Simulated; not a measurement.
# The hydrogen on a lattice site H_F in LiF (Fm-3m) at charge 0

One charge state (0) of a hydrogen on a lattice site in LiF (Fm-3m), run in a cell of 54 host atoms with 1 F taken out and 1 H put in.

Method: plane-wave PAW DFT, PBEsol and HSE06; relaxation and single points of a defect supercell.

**1. The structure**

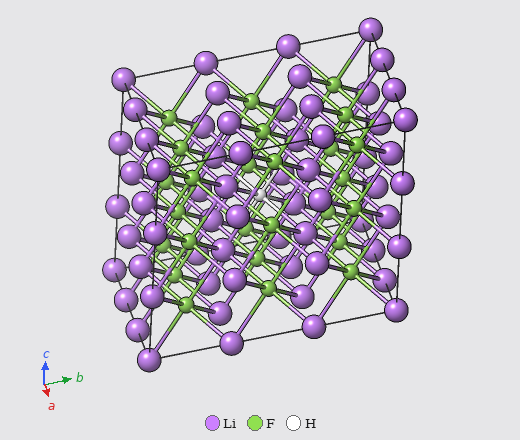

The cell as given, slightly off an axis (lithium purple, fluorine green, hydrogen white). Bonds to atoms that aren't drawn are left out. Some periodic images of atoms are drawn too.

The cell holds 54 atoms: 27 Li, 26 F and 1 H. Cell: a = 8.499 Å, b = 8.499 Å, c = 8.499 Å, α = 60.0°, β = 60.0°, γ = 60.0°. It derives from LiF (space group Fm-3m). Nearest the centre at fractional (0.500, 0.500, 0.500): H28 at 0.00 Å, Li47 at 2.00 Å, Li45 at 2.00 Å, Li51 at 2.00 Å, Li35 at 2.00 Å, Li33 at 2.00 Å, Li29 at 2.00 Å, F44 at 2.83 Å.

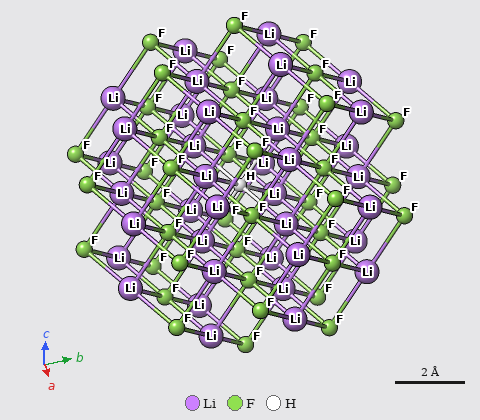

The atoms within 5 Å of the centre.

As a file:

```xyz
54
Lattice="0.0000 6.0099 6.0099 6.0099 0.0000 6.0099 6.0099 6.0099 0.0000" Properties=species:S:1:pos:R:3 pbc="T T T"
Li    0.0000    0.0000    0.0000
F     2.0033    2.0033    2.0033
Li    2.0033    2.0033    0.0000
F     4.0066    4.0066    2.0033
Li    4.0066    4.0066    0.0000
F     6.0099    6.0099    2.0033
Li    2.0033    0.0000    2.0033
F     4.0066    2.0033    4.0066
Li    4.0066    2.0033    2.0033
F     6.0099    4.0066    4.0066
Li    6.0099    4.0066    2.0033
F     8.0132    6.0099    4.0066
Li    4.0066    0.0000    4.0066
F     6.0099    2.0033    6.0099
Li    6.0099    2.0033    4.0066
F     8.0132    4.0066    6.0099
Li    8.0132    4.0066    4.0066
F    10.0165    6.0099    6.0099
Li    0.0000    2.0033    2.0033
F     2.0033    4.0066    4.0066
Li    2.0033    4.0066    2.0033
F     4.0066    6.0099    4.0066
Li    4.0066    6.0099    2.0033
F     6.0099    8.0132    4.0066
Li    2.0033    2.0033    4.0066
F     4.0066    4.0066    6.0099
Li    4.0066    4.0066    4.0066
H     6.0099    6.0099    6.0099
Li    6.0099    6.0099    4.0066
F     8.0132    8.0132    6.0099
Li    4.0066    2.0033    6.0099
F     6.0099    4.0066    8.0132
Li    6.0099    4.0066    6.0099
F     8.0132    6.0099    8.0132
Li    8.0132    6.0099    6.0099
F    10.0165    8.0132    8.0132
Li    0.0000    4.0066    4.0066
F     2.0033    6.0099    6.0099
Li    2.0033    6.0099    4.0066
F     4.0066    8.0132    6.0099
Li    4.0066    8.0132    4.0066
F     6.0099   10.0165    6.0099
Li    2.0033    4.0066    6.0099
F     4.0066    6.0099    8.0132
Li    4.0066    6.0099    6.0099
F     6.0099    8.0132    8.0132
Li    6.0099    8.0132    6.0099
F     8.0132   10.0165    8.0132
Li    4.0066    4.0066    8.0132
F     6.0099    6.0099   10.0165
Li    6.0099    6.0099    8.0132
F     8.0132    8.0132   10.0165
Li    8.0132    8.0132    8.0132
F    10.0165   10.0165   10.0165
```

Screening for the image-charge correction: ε∞ = 2.09, ε0 = 9.46, from a response run on this crystal (DFPT, PBEsol) at that run's own cell.

The cell's shortest repeat is 8.5 Å.

**2. Relaxation, PBEsol**

Random displacements of about 0.05 Å break the site symmetry at the start, so that the relaxation can reach a distorted minimum if there is one. Forces are taken at one point at (¼, ¼, ¼).

File q0.relax/input.yaml:

```yaml
crystal:
  lattice:
    - [0.0, 2.00329385, 2.00329385]
    - [2.00329385, 0.0, 2.00329385]
    - [2.00329385, 2.00329385, 0.0]
  atoms:
    - { symbol: Li, position: [0.0, 0.0, 0.0] }
    - { symbol: F, position: [0.5, 0.5, 0.5] }
  supercell: [3, 3, 3]
  defects: [{ substitution: { at: 27, symbol: H } }]
basis:
  ecutwfc: 420
  xc_grid: 2
hamiltonian:
  xc: pbesol
  pseudopotentials: { kind: paw, paw: { folder: soft_1 }, xc_functional: pbe }
kpoints:
  mp_grid: { grid: [1, 1, 1], shift: [0.25, 0.25, 0.25] }
scf:
  occupations: { method: fixed }
  max_iter: 80
output:
  forces: true
  charged_corrections:
    epsilon: 2.09
    static_epsilon: 9.46
    defect_position: [0.5, 0.5, 0.5]
relax:
  f_tol: 0.02
  max_steps: 60
  random_displacement: { amplitude: 0.05, seed: 3659 }
checkpoint:
  write: "../q0.relax.run"
  compress: false
  write_wavefunctions: true
  write_every: 100000
```

Run with:

```bash
> dft run input.yaml --threads 4 --pin off --max-ram 14131MiB --backend cpu --events-out ev --progress --plain --runs-dir out
```

Numbers of over 12 decimals in the logs are rounded to 6 here.

What it wrote:

```text
[... repeated set-up lines and file paths are left out, and long positions are rounded to six places ...]
Engine: dft, aarch64-unknown-linux-gnu
Pseudopotentials: kind: paw
Pseudopotential: Li, paw, valence charge 3, recommended cutoff 420 eV (normal), soft_1/Li.paw
Pseudopotential: F, paw, valence charge 7, recommended cutoff 420 eV (normal), soft_1/F.paw
Pseudopotential: H, paw, valence charge 1, recommended cutoff 420 eV (normal), soft_1/H.paw
Functional definition: PBEsol
  exchange = pbesol_x
  correlation = pbesol_c
Crystal: 54 atoms, lattice volume = 434.138 Å³
Basis set: ecut = 420 eV, 8441 PW (Γ), exchange–correlation on 120×120×120 points (8 copies of the dense FFT grid, shifted against one another)
Bands: 186, of which v1, the nominal top of the filled ones, is band 132 counted from 1 (131 counted from 0)
Symmetry: 1 space group operations
k-points: 1
Non-local potential: Li, projectors of the file, l = 0: 3, l = 1: 2, l = 2: 1
Non-local potential: F, projectors of the file, l = 0: 2, l = 1: 2, l = 2: 1
Non-local potential: H, projectors of the file, l = 0: 2, l = 1: 1
PAW form: soft (Blöchl's): semilocal exchange-correlation on the pseudo side does not see the compensation charge
PAW frozen core: F, regenerated for the run's functional, and the local potential with it (the file was generated under x = pbe(κ = 0.804, μ = 0.219515), c = pbe(β = 0.066725))
PAW one-centre angular grid: Li, 110 points (default); XC on 64 Gauss nodes
PAW one-centre angular grid: F, 110 points (default); XC on 64 Gauss nodes
PAW one-centre angular grid: H, 110 points (default); XC on 64 Gauss nodes
Initial density: superposition of atomic densities (chi_scale 0.1, normalization cell, long waves kept (reshape's long-wave potential 0.36 eV rms))
Initial wavefunctions: pseudopotential atomic-orbital guess
Functional: x = pbesol(κ = 0.804, μ = 0.123457), c = pbesol(β = 0.046)
SCF iter   1: F=—  HF=-26389.381690 eV  |F-HF|=—  |Δ(HF+E_count)|=         —  Δρ=6.90e-2  dr2=1.46e1  ethr=3.10e-3  ⟨swp⟩=4.0  Hψ=615  notcnv=0  defer=50
preconditioner: auto → Resta (q_TF=auto, 2.511 Å⁻¹)  ε∞=2.8  [insulator: Δε(μ)=7.714 eV  Ē_g=19.321 eV  n_scr=112 (ndim 8)  ℏωp=25.8 eV  f_vac=0.000  ε∞_Penn≈2.8]
SCF iter   2: F=—  HF=-26389.103869 eV  |F-HF|=—  |Δ(HF+E_count)|=   2.78e-1  Δρ=3.54e-2  dr2=3.68e0  ethr=3.10e-3  ⟨swp⟩=2.0  Hψ=252  notcnv=0  defer=50
SCF iter   3: F=—  HF=-26389.489738 eV  |F-HF|=—  |Δ(HF+E_count)|=   3.86e-1  Δρ=1.40e-2  dr2=6.33e-1  ethr=1.39e-3  ⟨swp⟩=3.0  Hψ=308  notcnv=0  defer=50
SCF iter   4: F=—  HF=-26389.449493 eV  |F-HF|=—  |Δ(HF+E_count)|=   4.02e-2  Δρ=2.67e-3  dr2=1.89e-2  ethr=2.40e-4  ⟨swp⟩=2.0  Hψ=241  notcnv=0  defer=52
SCF iter   5: F=—  HF=-26389.462513 eV  |F-HF|=—  |Δ(HF+E_count)|=   1.30e-2  Δρ=8.63e-4  dr2=1.83e-3  ethr=7.18e-6  ⟨swp⟩=2.0  Hψ=274  notcnv=0  defer=52
SCF iter   6: F=—  HF=-26389.462504 eV  |F-HF|=—  |Δ(HF+E_count)|=   9.02e-6  Δρ=2.56e-4  dr2=1.81e-4  ethr=6.94e-7  ⟨swp⟩=2.0  Hψ=246  notcnv=0  defer=52
SCF iter   7: F=—  HF=-26389.462514 eV  |F-HF|=—  |Δ(HF+E_count)|=   9.61e-6  Δρ=4.65e-5  dr2=1.01e-5  ethr=6.86e-8  ⟨swp⟩=2.0  Hψ=224  notcnv=0  defer=52
SCF iter   8: F=-26389.462519 eV  HF=-26389.462519 eV  |F-HF|=2.22e-7  |Δ(HF+E_count)|=   5.27e-6  Δρ=1.51e-5  dr2=8.04e-7  ethr=3.79e-9  ⟨swp⟩=3.0  Hψ=451  notcnv=0
SCF 1 converged in 8 iterations: F = -26389.462519 eV  dr2 = 8.04e-7
  greatest PAW one-centre occupation: 1.000 electrons in one spin orbital (limit 2), on the Li atom at site 40 (counted from 0), in its partial waves of l = 0
relax step   1: F+E_penalty+E_count = -26389.46251870 eV  Δ(F+E_penalty+E_count) = +0.000e0 eV  max|allowed force component| = 3.828e-1 eV/Å  Δτ_max = 0.0000 Å  (8 SCF iters, dr2 threshold 1.00e-5 eV, accepted)
[... the SCF cycles and remarks between the steps are left out from here to the last step ...]
relax step   2: F+E_penalty+E_count = -26389.61774637 eV  Δ(F+E_penalty+E_count) = -1.552e-1 eV  max|allowed force component| = 2.384e-1 eV/Å  Δτ_max = 0.0879 Å  (5 SCF iters, dr2 threshold 9.16e-6 eV, accepted)
relax step   3: F+E_penalty+E_count = -26389.75383449 eV  Δ(F+E_penalty+E_count) = -1.361e-1 eV  max|allowed force component| = 1.076e-2 eV/Å  Δτ_max = 0.0537 Å  (6 SCF iters, dr2 threshold 3.55e-6 eV, accepted)
iter 1 solved again at ethr=5.84e-10 eV; its pass at ethr=3.10e-3 eV (dr2=1.54e-6 eV) is discarded
SCF iter   1: F=—  HF=-26389.754287 eV  |F-HF|=—  |Δ(HF+E_count)|=         —  Δρ=2.60e-5  dr2=1.54e-6  ethr=5.84e-10  ⟨swp⟩=1.0  Hψ=456  notcnv=0  defer=45
SCF iter   2: F=—  HF=-26389.753835 eV  |F-HF|=—  |Δ(HF+E_count)|=   4.52e-4  Δρ=4.89e-6  dr2=7.34e-8  ethr=3.79e-11  ⟨swp⟩=2.0  Hψ=595  notcnv=0
SCF iter   3: F=-26389.753835 eV  HF=-26389.753835 eV  |F-HF|=2.23e-8  |Δ(HF+E_count)|=   2.71e-8  Δρ=2.60e-6  dr2=2.53e-8  ethr=2.78e-11  ⟨swp⟩=2.0  Hψ=470  notcnv=0
SCF 4 converged in 3 iterations: F = -26389.753835 eV  dr2 = 2.53e-8
relax step   4: F+E_penalty+E_count = -26389.75383536 eV  Δ(F+E_penalty+E_count) = -8.681e-7 eV  max|allowed force component| = 1.076e-2 eV/Å  Δτ_max = 0.0000 Å  (3 SCF iters, accepted)
NSCF: frozen V_eff on 1 k-points
the band table was solved once a step of the walk had ended and its energy, with any forces and stress, was formed, with the checks that follow a solve (892 applications of the Hamiltonian). They found nothing against the state; [...]
SCF converged after 3 iterations
Free energy (F): -26389.753835 eV
Harris-Foulkes:  -26389.753835 eV  (|F-HF|=2.23e-8)
Internal energy: -26389.753835 eV  (E = F + TS)
E sigma→0 (E₀):  -26389.753835 eV
Fermi energy:    2.982190 eV
--- Per-component energies (eV) ---
  E_band       = -3136.678354
  E_kinetic    = 5637.981717
  E_local      = -17341.259244  (includes V_loc(G=0)·N_el)
  E_nonlocal   = 1753.176343
  E_hartree    = 6030.807261
  E_xc         = -2250.069939
  E_vxc        = -2906.962914  (∫ρ·V_xc dr)
  E_paw        = -5766.974596  (= ΣΔE_a)
  E_vpaw       = -2341.254364  (= ΣTr[D̂ρ^β])
  E_aug_tail   = 0.024952  (compensation charges beyond the density's cutoff)
  E_ewald      = -14454.543839
  E_core_change = 1.103509  (= ΣΔE_core)
  E_smearing   = -0.000000  (= −TS)
  E_closure    = -0.000000  (closes the sum)
  Σ components = -26389.753835   (vs F -26389.753835, Δ=0.00e0)
--- Forces (eV/Å), atoms counted from 1 ---
  atom   1  Li     0.00096528     0.00191880    -0.00224923
  atom   2  F      0.00360322     0.00038302    -0.00069200
  [... 7 atoms left out ...]
  atom  10  F      0.00271469     0.00857783     0.00374237
  [... 13 atoms left out ...]
  atom  24  F      0.00123569    -0.00763700     0.00335043
  [... 1 atom left out ...]
  atom  26  F      0.00684466     0.00321292    -0.00356529
  [... 1 atom left out ...]
  atom  28  H     -0.00302479     0.00143376     0.00079603
  atom  29  Li    -0.00536301    -0.00739304    -0.00433934
  [... 3 atoms left out ...]
  atom  33  Li    -0.00346753    -0.00453178     0.00182929
  [... 1 atom left out ...]
  atom  35  Li     0.00477412     0.00300950     0.00673360
  [... 9 atoms left out ...]
  atom  45  Li    -0.00783676    -0.00164742    -0.00773996
  [... 1 atom left out ...]
  atom  47  Li     0.00116628     0.01074716     0.00446781
  [... 3 atoms left out ...]
  atom  51  Li     0.00180729     0.00396209     0.01075598
  [... 3 atoms left out ...]
  max |Σ_I F_I| component: 2.74e-5 eV/Å
--- Band table (eV) ---
  k-point 0: bands = ["-39.3259", "-39.2973", "-39.2864", "-39.2850", [... 178 left out ...] "18.2747", "18.2757", "18.6553", "19.0193"]
--- Relaxed structure (4 steps of the walk, 4 accepted, 0 SCFs on fresh bases) ---
  F+E_penalty+E_count = -26389.75383536 eV   max|allowed force component| = 1.076e-2 eV/Å
  atoms:
    - { symbol: Li, position: [0.000812, 6.975026689822058e-5, -0.000855] }
    - { symbol: F, position: [0.167549, 0.166509, 0.165883] }
    [... 7 atoms left out ...]
    - { symbol: F, position: [0.167357, 0.499961, 0.499158] }
    [... 13 atoms left out ...]
    - { symbol: F, position: [0.500876, 0.166426, 0.832909] }
    [... 1 atom left out ...]
    - { symbol: F, position: [0.500970, 0.499921, 0.165741] }
    [... 1 atom left out ...]
    - { symbol: H, position: [0.500620, 0.500059, 0.499460] }
    - { symbol: Li, position: [0.333451, 0.332303, 0.666950] }
    [... 3 atoms left out ...]
    - { symbol: Li, position: [0.333166, 0.667260, 0.331983] }
    [... 1 atom left out ...]
    - { symbol: Li, position: [0.333219, 0.667358, 0.667030] }
    [... 9 atoms left out ...]
    - { symbol: Li, position: [0.668312, 0.332682, 0.331774] }
    [... 1 atom left out ...]
    - { symbol: Li, position: [0.668121, 0.332718, 0.666734] }
    [... 3 atoms left out ...]
    - { symbol: Li, position: [0.668071, 0.667341, 0.332134] }
    [... 3 atoms left out ...]
```

Run time: 14 s. Hardware: 4 threads of Arm Neoverse V1, shared host; peak memory 0.77 GiB.

Step by step:

```tsv
step	energy less that of the first step (eV)	largest force component (eV/Å)
1	0.0000	0.3828
2	-0.1552	0.2384
3	-0.2913	0.0108
4	-0.2913	0.0108
```

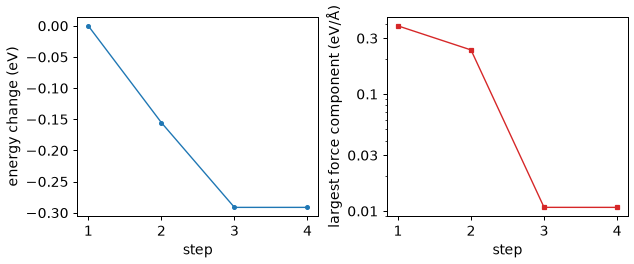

Energy and largest force along the relaxation.

The atoms that moved most (Å, from the sites as typed, ahead of the random displacement, the mean shift of all atoms taken out):

```tsv
atom	dx	dy	dz	length
Li35	0.011	0.000	-0.001	0.011
Li33	0.000	-0.010	-0.002	0.010
Li29	0.000	0.001	-0.010	0.010
Li45	-0.009	-0.001	0.001	0.009
Li47	0.001	0.008	0.000	0.008
Li51	0.001	0.000	0.008	0.008
```

The largest force component ends at 0.0108 eV/Å, within the tolerance of 0.02 eV/Å. The energy fell by 0.29 eV, counted from the randomly displaced start.

Neighbours of H28 at the end:

```tsv
atom	distance (Å)
Li51	2.012
Li47	2.012
Li35	2.013
Li29	2.013
Li33	2.013
Li45	2.014
F12	2.834
F16	2.834
F10	2.834
F32	2.834
F30	2.834
F34	2.835
F24	2.835
F22	2.835
F26	2.835
F46	2.836
```

**3. Geometry, HSE06**

A change of functional changes the forces, most of all where a carrier localises, so the structure is relaxed again under HSE06.

The sampling is now the zone centre alone.

File q0.hrelax/input.yaml:

```yaml
crystal:
  checkpoint: "../q0.relax.run"
  host: checkpoint
basis:
  ecutwfc: 420
  xc_grid: 2
hamiltonian:
  xc: hse06
  pseudopotentials: { kind: paw, paw: { folder: soft_1 } }
kpoints:
  mp_grid: { grid: [1, 1, 1] }
scf:
  occupations: { method: fixed }
  max_iter: 80
output:
  forces: true
  charged_corrections:
    epsilon: 2.09
    static_epsilon: 9.46
    defect_position: [0.5, 0.5, 0.5]
relax:
  f_tol: 0.03
  max_steps: 40
  escape_saddle: false
checkpoint:
  read: "../q0.relax.run"
  write: "../q0.hrelax.run"
  compress: false
  write_wavefunctions: true
  write_every: 100000
```

What it wrote:

```text
[...]
Warning: checkpoint.read: hamiltonian.xc differs: saved pbesol, current hse06; the SCF iterates under this deck's functional from the saved state
crystal.checkpoint: the structure is that of <dir>, a `relax` run, at its step 4: its result, under pbesol at a charge of 0 e; 54 atoms read, 0 with a starting moment; this deck's functional is hse06; crystal.structure_sha256 for this input is
exact exchange: scf.exx.singularity resolves to wigner_seitz, which cuts the screened interaction at the faces of the exchange supercell's Wigner-Seitz cell, so that each pair interacts once, at the shortest of its separations (the periodic images that this [...]
[...]
davidson cushion auto → on  (no smearing: the cushion is to keep the highest requested band from converging to the state above it; pin scf.eigensolver.cushion to override)
Crystal: 54 atoms, lattice volume = 434.138 Å³
Basis set: ecut = 420 eV, 8441 PW (Γ), exchange–correlation on 120×120×120 points (8 copies of the dense FFT grid, shifted against one another)
Bands: 186, of which v1, the nominal top of the filled ones, is band 132 counted from 1 (131 counted from 0)
Symmetry: 1 space group operations
[...]
k-points: 1
[...]
SCF iter   7: F=-26641.270930 eV  HF=-26641.270930 eV  |F-HF|=4.59e-8  |Δ(HF+E_count)|=   6.28e-7  Δρ=2.97e-6  dr2=1.64e-8  ethr=1.29e-10  ⟨swp⟩=6.0  Hψ=576  notcnv=0
SCF 1 converged in 7 iterations: F = -26641.270930 eV  dr2 = 1.64e-8
[...]
Exchange kernel: α = 0.2500, screened, ω = 0.2079 Å⁻¹, Wigner–Seitz truncation, v(0) = 756.1773 eV·Å³, q-mesh 1×1×1, nearest image of the exchange supercell L = 8.50 Å, pair-density grid 36×36×36, without the augmentation charges, whose exchange is taken in [...]
Frozen-core exchange: fock
[...]
SCF iter   7: F=-26640.198661 eV  HF=-26640.198736 eV  |F-HF|=7.52e-5  |Δ(HF+E_count)|=   7.66e-5  Δρ=2.31e-5  dr2=5.42e-6  ethr=6.32e-9  ⟨swp⟩=4.0  Hψ=622  notcnv=0
SCF 2 stopped early in 7 iterations: F = -26640.198661 eV  dr2 = 5.42e-6
  Residual-converged pass: ⟨swp⟩=3.0  Hψ=363  notcnv=0  max |occ|·‖R‖ = 6.1e-6 eV (tolerance 6.7e-6 eV)  dr2=5.42e-6  dr2_onsite=1.20e-7  max |Δocc| = 0.0e0
hybrid outer 1: dexx = +6.155e-2 eV, tail = 1.13e-4 eV
SCF iter   1: F=—  HF=-26640.200348 eV  |F-HF|=—  |Δ(HF+E_count)|=         —  Δρ=4.92e-5  dr2=7.47e-6  ethr=2.14e-7  ⟨swp⟩=3.0  Hψ=485  notcnv=0
[...]
SCF iter   4: F=-26640.200348 eV  HF=-26640.200348 eV  |F-HF|=9.68e-10  |Δ(HF+E_count)|=   3.11e-8  Δρ=8.14e-7  dr2=1.84e-9  ethr=4.30e-11  ⟨swp⟩=3.0  Hψ=516  notcnv=0
SCF 3 converged in 4 iterations: F = -26640.200348 eV  dr2 = 1.84e-9
[...]
hybrid outer 2: dexx = +1.177e-6 eV, tail = 3.17e-8 eV, Δε = 5.81e-4 eV (about 1.00e-5 eV left of the loop's levels), ΔF = 1.34e-3 eV/Å (tail 1.86e-4)
relax step   1: F+E_penalty+E_count = -26640.20034825 eV  Δ(F+E_penalty+E_count) = +0.000e0 eV  max|allowed force component| = 2.651e-2 eV/Å  Δτ_max = 0.0000 Å  (18 SCF iters, accepted)
hybrid SCF converged: 2 outer / 11 inner (+7 warm-up), last move |dexx| = 1.18e-6 eV, tail = 3.17e-8 eV
Stability not checked: this state was not tested for a lower state beside it, because the functional holds exact exchange (a hybrid, or Hartree-Fock), whose exchange loop this test does not read (fock_operator; see scf.lower_state_search)
Free energy (F): -26640.200348 eV
[...]
Internal energy: -26640.200348 eV  (E = F + TS)
E sigma→0 (E₀):  -26640.200348 eV
Fermi energy:    1.919611 eV
[...]
--- Forces (eV/Å), atoms counted from 1 ---
  atom   1  Li     0.00082167     0.00186200    -0.00221215
  atom   2  F      0.00343498    -0.00003503    -0.00104233
  [... 7 atoms left out ...]
  atom  10  F      0.00452681     0.01136578     0.00672845
  [... 1 atom left out ...]
  atom  12  F     -0.00538486    -0.00151461     0.00975935
  [... 3 atoms left out ...]
  atom  16  F     -0.01151455     0.00755500    -0.00371971
  [... 11 atoms left out ...]
  atom  28  H     -0.00329368     0.00170507     0.00101569
  atom  29  Li    -0.00092157    -0.00267629    -0.02014803
  [... 3 atoms left out ...]
  atom  33  Li     0.00094240    -0.02016112     0.00621537
  [... 1 atom left out ...]
  atom  35  Li     0.02036811    -0.00142834     0.00216448
  [... 9 atoms left out ...]
  atom  45  Li    -0.02361460     0.00289106    -0.00316141
  [... 1 atom left out ...]
  atom  47  Li    -0.00328190     0.02650356    -0.00003400
  [... 3 atoms left out ...]
  atom  51  Li    -0.00252365    -0.00064946     0.02650567
  [... 3 atoms left out ...]
  max |Σ_I F_I| component: 2.78e-5 eV/Å
--- Band table (eV) ---
[...]
guard bands above this table: 17 of the run's 186 bands. The solve was not asked for them (output.publish_guard_bands: true or output.eigenvalues: true publishes all)
--- Relaxed structure (1 steps of the walk, 1 accepted, 0 SCFs on fresh bases) ---
  F+E_penalty+E_count = -26640.20034825 eV   max|allowed force component| = 2.651e-2 eV/Å
  atoms:
    - { symbol: Li, position: [0.000812, 6.975026689822058e-5, -0.000855] }
    - { symbol: F, position: [0.167549, 0.166509, 0.165883] }
    [... 7 atoms left out ...]
    - { symbol: F, position: [0.167357, 0.499961, 0.499158] }
    [... 1 atom left out ...]
    - { symbol: F, position: [0.167255, 0.499910, 0.832917] }
    [... 3 atoms left out ...]
    - { symbol: F, position: [0.167279, 0.833569, 0.499411] }
    [... 11 atoms left out ...]
    - { symbol: H, position: [0.500620, 0.500059, 0.499460] }
    - { symbol: Li, position: [0.333451, 0.332303, 0.666950] }
    [... 3 atoms left out ...]
    - { symbol: Li, position: [0.333166, 0.667260, 0.331983] }
    [... 1 atom left out ...]
    - { symbol: Li, position: [0.333219, 0.667358, 0.667030] }
    [... 9 atoms left out ...]
    - { symbol: Li, position: [0.668312, 0.332682, 0.331774] }
    [... 1 atom left out ...]
    - { symbol: Li, position: [0.668121, 0.332718, 0.666734] }
    [... 3 atoms left out ...]
    - { symbol: Li, position: [0.668071, 0.667341, 0.332134] }
    [... 3 atoms left out ...]
```

The job ended after 28 s (4 threads; peak memory 0.91 GiB; 95 s of CPU time).

No atom moved by 0.005 Å in the relaxation.

The largest force component ends at 0.0265 eV/Å, within the tolerance of 0.03 eV/Å.

(Continued in part 2 of 2.)

[Logs are printed without paths, hosts, clocks, repeated set-up lines and the standing remarks that a program may print on its own settings, such as how far it seeks lower states.]

[Hosts, paths, dates, database ids (printed as entryN), source tags and the programs' standing remarks are cut or masked in the printed files.]

[A defect's name tells the site on which it was built; relaxed atoms can leave that site.]

[For some hosts the program warned that the k-mesh of the response run may be too coarse for force constants and the static dielectric constant; such warnings are not shown here.]
